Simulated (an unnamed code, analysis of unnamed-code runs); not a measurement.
# Charge state −3 of N_i (6-fold void) in AlN (F-43m)

Aim: the structure, spin and electronic states of N_i (6-fold void) in AlN (F-43m) with charge −3. The model is a cell of 54 host atoms with 1 N put in.

Main program and level: unnamed code; plane-wave PAW DFT, PBE; relaxation and single points of a defect supercell at fixed charge in a uniform background.

### 1. Set-up

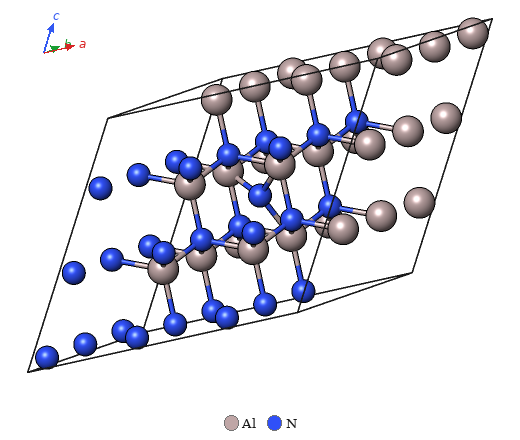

The starting structure, seen from a free direction (aluminium light grey, nitrogen blue). Bonds to atoms that aren't drawn are left out.

The cell holds 55 atoms: 27 Al and 28 N. Its edges and angles: a = 9.339 Å, b = 9.339 Å, c = 9.339 Å, α = 60.0°, β = 60.0°, γ = 60.0°. It derives from AlN (space group F-43m). Nearest the centre at fractional (0.875, 0.208, 0.208): N55 at 0.00 Å, N2 at 1.83 Å, Al3 at 1.83 Å, Al7 at 1.83 Å, N40 at 1.83 Å, N44 at 1.83 Å, Al45 at 1.83 Å, Al1 at 2.86 Å. The cell carries charge −3.

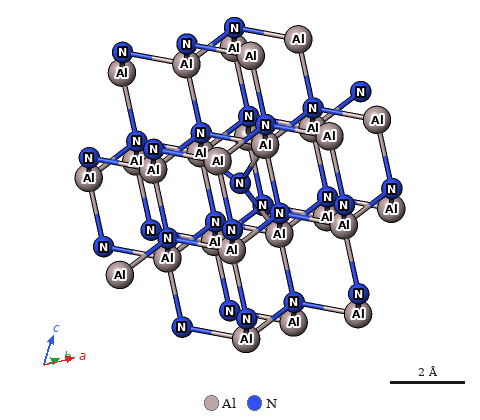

The atoms within 5 Å of the centre.

As a file:

```xyz
55
Lattice="0.0000 6.6037 6.6037 6.6037 0.0000 6.6037 6.6037 6.6037 0.0000" Properties=species:S:1:pos:R:3 pbc="T T T"
Al    0.0000    0.0000    0.0000
N     1.1006    1.1006    1.1006
Al    2.2012    2.2012    0.0000
N     3.3019    3.3019    1.1006
Al    4.4025    4.4025    0.0000
N     5.5031    5.5031    1.1006
Al    2.2012    0.0000    2.2012
N     3.3019    1.1006    3.3019
Al    4.4025    2.2012    2.2012
N     5.5031    3.3019    3.3019
Al    6.6037    4.4025    2.2012
N     7.7044    5.5031    3.3019
Al    4.4025    0.0000    4.4025
N     5.5031    1.1006    5.5031
Al    6.6037    2.2012    4.4025
N     7.7044    3.3019    5.5031
Al    8.8050    4.4025    4.4025
N     9.9056    5.5031    5.5031
Al    0.0000    2.2012    2.2012
N     1.1006    3.3019    3.3019
Al    2.2012    4.4025    2.2012
N     3.3019    5.5031    3.3019
Al    4.4025    6.6037    2.2012
N     5.5031    7.7044    3.3019
Al    2.2012    2.2012    4.4025
N     3.3019    3.3019    5.5031
Al    4.4025    4.4025    4.4025
N     5.5031    5.5031    5.5031
Al    6.6037    6.6037    4.4025
N     7.7044    7.7044    5.5031
Al    4.4025    2.2012    6.6037
N     5.5031    3.3019    7.7044
Al    6.6037    4.4025    6.6037
N     7.7044    5.5031    7.7044
Al    8.8050    6.6037    6.6037
N     9.9056    7.7044    7.7044
Al    0.0000    4.4025    4.4025
N     1.1006    5.5031    5.5031
Al    2.2012    6.6037    4.4025
N     3.3019    7.7044    5.5031
Al    4.4025    8.8050    4.4025
N     5.5031    9.9056    5.5031
Al    2.2012    4.4025    6.6037
N     3.3019    5.5031    7.7044
Al    4.4025    6.6037    6.6037
N     5.5031    7.7044    7.7044
Al    6.6037    8.8050    6.6037
N     7.7044    9.9056    7.7044
Al    4.4025    4.4025    8.8050
N     5.5031    5.5031    9.9056
Al    6.6037    6.6037    8.8050
N     7.7044    7.7044    9.9056
Al    8.8050    8.8050    8.8050
N     9.9056    9.9056    9.9056
N     2.7516    7.1541    7.1541
```

Screening for the image-charge correction: ε∞ = 4.64, ε0 = 8.51, computed on the host (DFPT, PBEsol, on the r2SCAN cell), and a cell off the functional's own equilibrium shifts the ionic part.

The cell's shortest repeat is 9.3 Å.

### 2. Relaxing the atoms, PBE

Random displacements of about 0.05 Å break the site symmetry at the start, so that the relaxation can reach a distorted minimum if there is one. Forces are taken at the zone centre alone. The cell holds 3 electrons more than the neutral one, with a uniform background that keeps it neutral on the whole.

File qm3.relax_smeared/input.yaml:

```yaml
crystal:
  lattice:
    - [0.0, 6.60374937, 6.60374937]
    - [6.60374937, 0.0, 6.60374937]
    - [6.60374937, 6.60374937, 0.0]
  atoms:
    - { symbol: Al, position: [0.0, 0.0, 0.0] }
    - { symbol: "N", position: [0.08333333, 0.08333333, 0.08333333] }
    - { symbol: Al, position: [0.0, 0.0, 0.33333333] }
    - { symbol: "N", position: [0.08333333, 0.08333333, 0.41666667] }
    - { symbol: Al, position: [0.0, 0.0, 0.66666667] }
    - { symbol: "N", position: [0.08333333, 0.08333333, 0.75] }
    - { symbol: Al, position: [0.0, 0.33333333, 0.0] }
    - { symbol: "N", position: [0.08333333, 0.41666667, 0.08333333] }
    - { symbol: Al, position: [0.0, 0.33333333, 0.33333333] }
    - { symbol: "N", position: [0.08333333, 0.41666667, 0.41666667] }
    - { symbol: Al, position: [0.0, 0.33333333, 0.66666667] }
    - { symbol: "N", position: [0.08333333, 0.41666667, 0.75] }
    - { symbol: Al, position: [0.0, 0.66666667, 0.0] }
    - { symbol: "N", position: [0.08333333, 0.75, 0.08333333] }
    - { symbol: Al, position: [0.0, 0.66666667, 0.33333333] }
    - { symbol: "N", position: [0.08333333, 0.75, 0.41666667] }
    - { symbol: Al, position: [0.0, 0.66666667, 0.66666667] }
    - { symbol: "N", position: [0.08333333, 0.75, 0.75] }
    - { symbol: Al, position: [0.33333333, 0.0, 0.0] }
    - { symbol: "N", position: [0.41666667, 0.08333333, 0.08333333] }
    - { symbol: Al, position: [0.33333333, 0.0, 0.33333333] }
    - { symbol: "N", position: [0.41666667, 0.08333333, 0.41666667] }
    - { symbol: Al, position: [0.33333333, 0.0, 0.66666667] }
    - { symbol: "N", position: [0.41666667, 0.08333333, 0.75] }
    - { symbol: Al, position: [0.33333333, 0.33333333, 0.0] }
    - { symbol: "N", position: [0.41666667, 0.41666667, 0.08333333] }
    - { symbol: Al, position: [0.33333333, 0.33333333, 0.33333333] }
    - { symbol: "N", position: [0.41666667, 0.41666667, 0.41666667] }
    - { symbol: Al, position: [0.33333333, 0.33333333, 0.66666667] }
    - { symbol: "N", position: [0.41666667, 0.41666667, 0.75] }
    - { symbol: Al, position: [0.33333333, 0.66666667, 0.0] }
    - { symbol: "N", position: [0.41666667, 0.75, 0.08333333] }
    - { symbol: Al, position: [0.33333333, 0.66666667, 0.33333333] }
    - { symbol: "N", position: [0.41666667, 0.75, 0.41666667] }
    - { symbol: Al, position: [0.33333333, 0.66666667, 0.66666667] }
    - { symbol: "N", position: [0.41666667, 0.75, 0.75] }
    - { symbol: Al, position: [0.66666667, 0.0, 0.0] }
    - { symbol: "N", position: [0.75, 0.08333333, 0.08333333] }
    - { symbol: Al, position: [0.66666667, 0.0, 0.33333333] }
    - { symbol: "N", position: [0.75, 0.08333333, 0.41666667] }
    - { symbol: Al, position: [0.66666667, 0.0, 0.66666667] }
    - { symbol: "N", position: [0.75, 0.08333333, 0.75] }
    - { symbol: Al, position: [0.66666667, 0.33333333, 0.0] }
    - { symbol: "N", position: [0.75, 0.41666667, 0.08333333] }
    - { symbol: Al, position: [0.66666667, 0.33333333, 0.33333333] }
    - { symbol: "N", position: [0.75, 0.41666667, 0.41666667] }
    - { symbol: Al, position: [0.66666667, 0.33333333, 0.66666667] }
    - { symbol: "N", position: [0.75, 0.41666667, 0.75] }
    - { symbol: Al, position: [0.66666667, 0.66666667, 0.0] }
    - { symbol: "N", position: [0.75, 0.75, 0.08333333] }
    - { symbol: Al, position: [0.66666667, 0.66666667, 0.33333333] }
    - { symbol: "N", position: [0.75, 0.75, 0.41666667] }
    - { symbol: Al, position: [0.66666667, 0.66666667, 0.66666667] }
    - { symbol: "N", position: [0.75, 0.75, 0.75] }
    - { symbol: "N", position: [0.875, 0.208333, 0.208333] }
  host:
    repeats: [3, 3, 3]
    atoms:
      - { symbol: Al, position: [0.0, 0.0, 0.0] }
      - { symbol: "N", position: [0.25, 0.25, 0.25] }
total_charge: -3
basis:
  ecutwfc: 420
  xc_grid: 2
hamiltonian:
  xc: pbe
  pseudopotentials: { kind: paw, paw: { folder: soft_1 } }
kpoints:
  mp_grid: { grid: [1, 1, 1] }
scf:
  occupations: { method: fermi_dirac, width: 0.01 }
  max_iter: 60
output:
  forces: true
  charged_corrections:
    epsilon: 4.64
    static_epsilon: 8.51
    defect_position: [0.875, 0.208333, 0.208333]
relax:
  f_tol: 0.01
  max_steps: 80
  random_displacement: { amplitude: 0.05, seed: 8675 }
checkpoint:
  write: "../qm3.relax_smeared.run"
  compress: false
  write_wavefunctions: true
  write_every: 100000
```

Run with:

```bash
$ dft run input.yaml --threads 4 --pin off --max-ram 7536MiB --backend cpu --events-out ev --progress --plain --runs-dir out
```

Numbers of over 12 decimals in the logs are rounded to 6 here.

The log of the run:

```text
[... repeated set-up lines and file paths are left out, and long positions are rounded to six places ...]
Engine: dft, aarch64-unknown-linux-gnu
Pseudopotentials: kind: paw
Pseudopotential: Al, paw, valence charge 3, recommended cutoff 420 eV (normal), soft_1/Al.paw
Pseudopotential: N, paw, valence charge 5, recommended cutoff 420 eV (normal), soft_1/N.paw
Functional definition: PBE
  parameter kappa = 0.804
  parameter beta = 0.066725
  exchange = pbe_x(kappa = kappa, mu = beta*pi^2/3)
  correlation = pbe_c(beta = beta)
Crystal: 55 atoms, lattice volume = 575.972 Å³
Basis set: ecut = 420 eV, 11191 PW (Γ), exchange–correlation on 128×128×128 points (8 copies of the dense FFT grid, shifted against one another)
Bands: 167, of which v1, the nominal top of the filled ones, is band 112 counted from 1 (111 counted from 0)
Symmetry: 1 space group operations
k-points: 1
Non-local potential: Al, projectors of the file, l = 0: 2, l = 1: 2, l = 2: 1
Non-local potential: N, projectors of the file, l = 0: 2, l = 1: 2, l = 2: 1
PAW form: soft (Blöchl's): semilocal exchange-correlation on the pseudo side does not see the compensation charge
PAW one-centre angular grid: Al, 110 points (default); XC on 64 Gauss nodes
PAW one-centre angular grid: N, 110 points (default); XC on 64 Gauss nodes
Initial density: superposition of atomic densities (chi_scale 0.1, normalization cell, long waves kept (reshape's long-wave potential 0.18 eV rms))
Initial wavefunctions: pseudopotential atomic-orbital guess
Functional: x = pbe(κ = 0.804, μ = 0.219515), c = pbe(β = 0.066725)
SCF iter   1: F=—  HF=-25322.522605 eV  |F-HF|=—  |Δ(HF+E_count)|=         —  Δρ=1.26e-1  dr2=1.19e2  ethr=3.10e-3  ⟨swp⟩=6.0  Hψ=734  notcnv=0  defer=28
preconditioner: auto → Resta (q_TF=auto, 2.331 Å⁻¹)  ε∞=3.8  [insulator: Δε(μ)=0.194 eV  Ē_g=13.868 eV  σ=0.010 eV  W_gap=1.00  n_scr=136 (ndim 8)  ℏωp=23.2 eV  f_vac=0.000  D(μ)=0.02/eV (n_scr^D=0)  ε∞_Penn≈3.8]
SCF iter   2: F=—  HF=-25294.495540 eV  |F-HF|=—  |Δ(HF+E_count)|=    2.80e1  Δρ=4.95e-2  dr2=1.56e1  ethr=3.10e-3  ⟨swp⟩=3.0  Hψ=318  notcnv=0  defer=48
SCF iter   3: F=—  HF=-25291.139948 eV  |F-HF|=—  |Δ(HF+E_count)|=    3.36e0  Δρ=3.08e-2  dr2=8.10e0  ethr=3.10e-3  ⟨swp⟩=3.0  Hψ=236  notcnv=0  defer=48
SCF iter   4: F=—  HF=-25290.390676 eV  |F-HF|=—  |Δ(HF+E_count)|=   7.49e-1  Δρ=8.71e-3  dr2=3.55e-1  ethr=3.10e-3  ⟨swp⟩=2.0  Hψ=200  notcnv=0  defer=48
SCF iter   5: F=—  HF=-25290.409946 eV  |F-HF|=—  |Δ(HF+E_count)|=   1.93e-2  Δρ=7.60e-3  dr2=6.43e-1  ethr=1.58e-4  ⟨swp⟩=3.0  Hψ=238  notcnv=0  defer=48
SCF iter   6: F=—  HF=-25290.410201 eV  |F-HF|=—  |Δ(HF+E_count)|=   2.55e-4  Δρ=8.90e-3  dr2=9.55e-1  ethr=1.58e-4  ⟨swp⟩=2.0  Hψ=128  notcnv=0  defer=48
SCF iter   7: F=—  HF=-25290.392206 eV  |F-HF|=—  |Δ(HF+E_count)|=   1.80e-2  Δρ=1.31e-3  dr2=1.64e-2  ethr=1.58e-4  ⟨swp⟩=1.0  Hψ=119  notcnv=0  defer=48
SCF iter   8: F=—  HF=-25290.392087 eV  |F-HF|=—  |Δ(HF+E_count)|=   1.19e-4  Δρ=5.22e-4  dr2=2.40e-3  ethr=7.31e-6  ⟨swp⟩=2.0  Hψ=196  notcnv=0  defer=48
SCF iter   9: F=—  HF=-25290.392904 eV  |F-HF|=—  |Δ(HF+E_count)|=   8.17e-4  Δρ=1.23e-4  dr2=1.43e-4  ethr=1.07e-6  ⟨swp⟩=1.0  Hψ=119  notcnv=0  defer=48
SCF iter  10: F=—  HF=-25290.392909 eV  |F-HF|=—  |Δ(HF+E_count)|=   5.07e-6  Δρ=4.56e-5  dr2=2.09e-5  ethr=6.36e-8  ⟨swp⟩=2.0  Hψ=120  notcnv=0  defer=48
SCF iter  11: F=-25290.392910 eV  HF=-25290.392910 eV  |F-HF|=1.97e-7  |Δ(HF+E_count)|=   7.04e-7  Δρ=7.01e-6  dr2=3.06e-7  ethr=1.12e-9  ⟨swp⟩=3.0  Hψ=405  notcnv=0
SCF 1 converged in 11 iterations: F = -25290.392910 eV  dr2 = 3.06e-7
  greatest PAW one-centre occupation: 0.861 electrons in one spin orbital (limit 2), on the N atom at site 54 (counted from 0), in its partial waves of l = 0
relax step   1: F+E_penalty+E_count = -25290.39290966 eV  Δ(F+E_penalty+E_count) = +0.000e0 eV  max|allowed force component| = 6.431e0 eV/Å  Δτ_max = 0.0000 Å  (11 SCF iters, dr2 threshold 2.50e-6 eV, accepted)
[... the SCF cycles and remarks between the steps are left out from here to the last step ...]
relax step   2: F+E_penalty+E_count = -25293.48669932 eV  Δ(F+E_penalty+E_count) = -3.094e0 eV  max|allowed force component| = 4.225e0 eV/Å  Δτ_max = 0.1526 Å  (10 SCF iters, dr2 threshold 1.00e-4 eV, accepted)
relax step   3: F+E_penalty+E_count = -25295.80980792 eV  Δ(F+E_penalty+E_count) = -2.323e0 eV  max|allowed force component| = 3.597e0 eV/Å  Δτ_max = 0.1979 Å  (11 SCF iters, dr2 threshold 1.00e-4 eV, accepted)
relax step   4: F+E_penalty+E_count = -25297.14086055 eV  Δ(F+E_penalty+E_count) = -1.331e0 eV  max|allowed force component| = 4.187e0 eV/Å  Δτ_max = 0.2000 Å  (6 SCF iters, dr2 threshold 1.00e-4 eV, accepted)
relax step   5: F+E_penalty+E_count = -25298.19021449 eV  Δ(F+E_penalty+E_count) = -1.049e0 eV  max|allowed force component| = 1.990e0 eV/Å  Δτ_max = 0.1951 Å  (6 SCF iters, dr2 threshold 1.00e-4 eV, accepted)
relax step   6: F+E_penalty+E_count = -25298.88054843 eV  Δ(F+E_penalty+E_count) = -6.903e-1 eV  max|allowed force component| = 9.914e-1 eV/Å  Δτ_max = 0.2000 Å  (6 SCF iters, dr2 threshold 1.00e-4 eV, accepted)
relax step   7: F+E_penalty+E_count = -25299.17576740 eV  Δ(F+E_penalty+E_count) = -2.952e-1 eV  max|allowed force component| = 7.181e-2 eV/Å  Δτ_max = 0.2000 Å  (6 SCF iters, dr2 threshold 1.00e-4 eV, accepted)
relax step   8: F+E_penalty+E_count = -25299.17880094 eV  Δ(F+E_penalty+E_count) = -3.034e-3 eV  max|allowed force component| = 1.466e-2 eV/Å  Δτ_max = 0.0127 Å  (6 SCF iters, dr2 threshold 3.22e-7 eV, accepted)
SCF iter   1: F=—  HF=-25299.178101 eV  |F-HF|=—  |Δ(HF+E_count)|=         —  Δρ=8.02e-5  dr2=3.83e-5  ethr=1.02e-7  ⟨swp⟩=4.0  Hψ=392  notcnv=0  defer=48
SCF iter   2: F=—  HF=-25299.178842 eV  |F-HF|=—  |Δ(HF+E_count)|=   7.41e-4  Δρ=3.13e-5  dr2=5.69e-6  ethr=1.71e-8  ⟨swp⟩=2.0  Hψ=294  notcnv=0  defer=48
SCF iter   3: F=—  HF=-25299.178841 eV  |F-HF|=—  |Δ(HF+E_count)|=   1.13e-6  Δρ=1.51e-5  dr2=1.22e-6  ethr=2.54e-9  ⟨swp⟩=2.0  Hψ=204  notcnv=0  defer=48
SCF iter   4: F=-25299.178841 eV  HF=-25299.178841 eV  |F-HF|=9.27e-9  |Δ(HF+E_count)|=   2.07e-7  Δρ=2.56e-6  dr2=3.54e-8  ethr=4.46e-11  ⟨swp⟩=2.0  Hψ=503  notcnv=0
SCF 9 converged in 4 iterations: F = -25299.178841 eV  dr2 = 3.54e-8
relax step   9: F+E_penalty+E_count = -25299.17884071 eV  Δ(F+E_penalty+E_count) = -3.977e-5 eV  max|allowed force component| = 1.258e-3 eV/Å  Δτ_max = 0.0013 Å  (4 SCF iters, accepted)
NSCF: frozen V_eff on 1 k-points
the band table was solved once a step of the walk had ended and its energy, with any forces and stress, was formed, with the checks that follow a solve (881 applications of the Hamiltonian). They found nothing against the state; [...]
SCF converged after 4 iterations
Free energy (F): -25299.178841 eV
Harris-Foulkes:  -25299.178841 eV  (|F-HF|=9.27e-9)
Internal energy: -25299.178841 eV  (E = F + TS)
E sigma→0 (E₀):  -25299.178841 eV
Fermi energy:    9.866918 eV
--- Per-component energies (eV) ---
  E_band       = 457.467659
  E_kinetic    = 4427.728435
  E_local      = -5979.569469  (includes V_loc(G=0)·N_el)
  E_nonlocal   = 1241.744691
  E_hartree    = 2223.727162
  E_xc         = -2764.030278
  E_vxc        = -3003.255452  (∫ρ·V_xc dr)
  E_paw        = -16276.199776  (= ΣΔE_a)
  E_vpaw       = -676.658179  (= ΣTr[D̂ρ^β])
  E_aug_tail   = 0.024378  (compensation charges beyond the density's cutoff)
  E_ewald      = -8172.603985
  E_smearing   = -0.000000  (= −TS)
  E_closure    = 0.000000  (closes the sum)
  E_deformation_potential = -51.011756  (in the stress; not in F)
  Σ components = -25299.178841   (vs F -25299.178841, Δ=0.00e0)
--- Forces (eV/Å), atoms counted from 1 ---
  atom   1  Al     0.00007214    -0.00024056    -0.00024273
  atom   2  N     -0.00016158     0.00038582    -0.00026795
  atom   3  Al    -0.00021486     0.00048363     0.00001387
  [... 3 atoms left out ...]
  atom   7  Al    -0.00036629    -0.00018196     0.00019354
  [... 30 atoms left out ...]
  atom  38  N     -0.00014262    -0.00010928    -0.00021463
  atom  39  Al    -0.00051158    -0.00047894    -0.00052194
  atom  40  N     -0.00010324    -0.00005118    -0.00005371
  [... 3 atoms left out ...]
  atom  44  N      0.00037138    -0.00059878    -0.00019328
  atom  45  Al     0.00026621    -0.00013578    -0.00007492
  [... 9 atoms left out ...]
  atom  55  N     -0.00038733    -0.00001549    -0.00028735
  max |Σ_I F_I| component: 3.32e-5 eV/Å
--- Charged-cell corrections in eV (Makov–Payne, q = -3.000 e, ε = 8.510) ---
  F (periodic)     = -25299.178841  (uncorrected; the corrections below are reported, never added to it)
  E_corr1          = +2.643263  (monopole, q²α_M/2εL)
  F Makov-Payne    = -25296.535577  (F + E_corr1; no measured alignment; for a localised charge, not one spread in a band: unchecked)
  no potential alignment in this run, which stands beside a crystal: run the host's input off dft write-host-input, and read the two finished runs by dft place-levels (neither reads a slab, a wire or a sheet, whose cell leaves a vacuum)
--- Band table (eV) ---
  k-point 0: bands = ["-8.0776", "-6.7702", "-6.7702", "-6.7702", [... 159 left out ...] "17.3791", "18.0581", "18.0582", "18.0582"]
--- Relaxed structure (9 steps of the walk, 9 accepted, 0 SCFs on fresh bases) ---
  F+E_penalty+E_count = -25299.17884071 eV   max|allowed force component| = 1.258e-3 eV/Å
  atoms:
    - { symbol: Al, position: [0.002211, -0.003459, -0.002823] }
    - { symbol: N, position: [0.100435, 0.064634, 0.065262] }
    - { symbol: Al, position: [-0.006086, 0.016055, 0.326873] }
    [... 3 atoms left out ...]
    - { symbol: Al, position: [-0.006085, 0.326238, 0.016693] }
    [... 30 atoms left out ...]
    - { symbol: N, position: [0.749447, 0.081769, 0.082406] }
    - { symbol: Al, position: [0.664220, -0.003457, 0.335170] }
    - { symbol: N, position: [0.732307, 0.064630, 0.433395] }
    [... 3 atoms left out ...]
    - { symbol: N, position: [0.732312, 0.432755, 0.065264] }
    - { symbol: Al, position: [0.683731, 0.326237, 0.326874] }
    [... 9 atoms left out ...]
    - { symbol: N, position: [0.916367, 0.248691, 0.249329] }
```

Run time: 18 s. Hardware: 4 threads of Arm Neoverse V2, shared host; peak memory 0.65 GiB; 65 s of CPU time.

Step by step:

```
step  energy less that of the first step (eV)  largest force component (eV/Å)
   1                                   0.0000                          6.4305
   2                                  -3.0938                          4.2253
   3                                  -5.4169                          3.5969
   4                                  -6.7480                          4.1872
   5                                  -7.7973                          1.9898
   6                                  -8.4876                          0.9914
   7                                  -8.7829                          0.0718
   8                                  -8.7859                          0.0147
   9                                  -8.7859                          0.0013
```

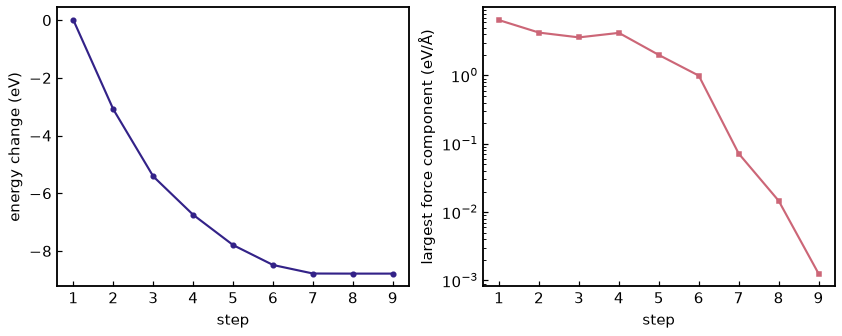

Energy and largest force along the relaxation.

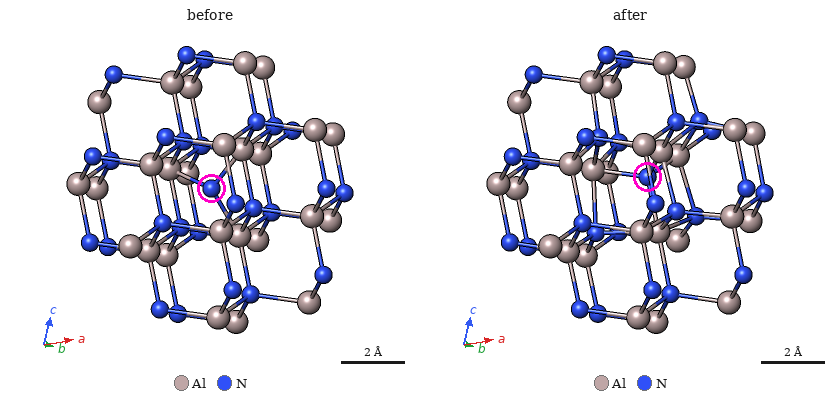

Before and after: the atoms that start within 5 Å of the centre. N55, which moves most, is ringed if it is among them.

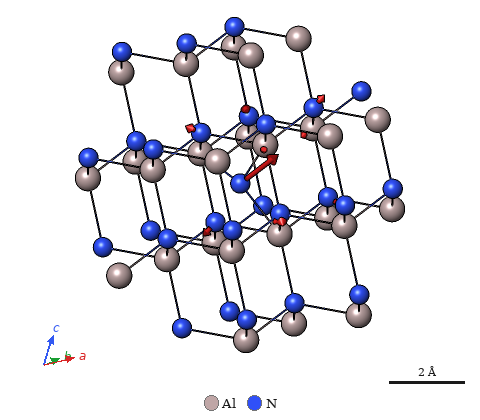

Displacements in the relaxation from the typed sites near the centre, exaggerated, the mean shift taken out; the longest in the cell stands for 0.94 Å.

The atoms that moved most (Å, from the sites as typed, ahead of the random displacement, the mean shift of all atoms taken out):

```
atom      dx      dy      dz  length
 N55   0.540   0.540   0.540   0.936
  N2  -0.240  -0.010  -0.010   0.240
 N40  -0.010  -0.010  -0.240   0.240
 N44  -0.010  -0.240  -0.010   0.240
  N4  -0.010   0.220  -0.010   0.220
 N46   0.220  -0.010  -0.010   0.220
  N8  -0.010  -0.010   0.220   0.220
 Al9  -0.086  -0.086  -0.086   0.150
```

The largest force component ends at 0.0013 eV/Å, within the tolerance of 0.01 eV/Å. The energy fell by 8.79 eV, counted from the randomly displaced start.

Neighbours of N55 at the end:

```
atom  distance (Å)
 Al3         1.774
Al45         1.774
 Al9         1.774
 Al7         1.774
  N8         2.431
 N46         2.431
 N44         2.431
 N40         2.431
  N4         2.431
  N2         2.431
```

[end of part 1 of 2]

[Logs are printed without paths, hosts, clocks, repeated set-up lines and the standing remarks that a program may print on its own settings, such as how far it seeks lower states.]

[Hosts, paths, dates, database ids (printed as entryN), source tags and the programs' standing remarks are cut or masked in the printed files.]

[A defect's name tells the site on which it was built; relaxed atoms can leave that site.]

[For some hosts the program warned that the k-mesh of the response run may be too coarse for force constants and the static dielectric constant; such warnings are not shown here.]
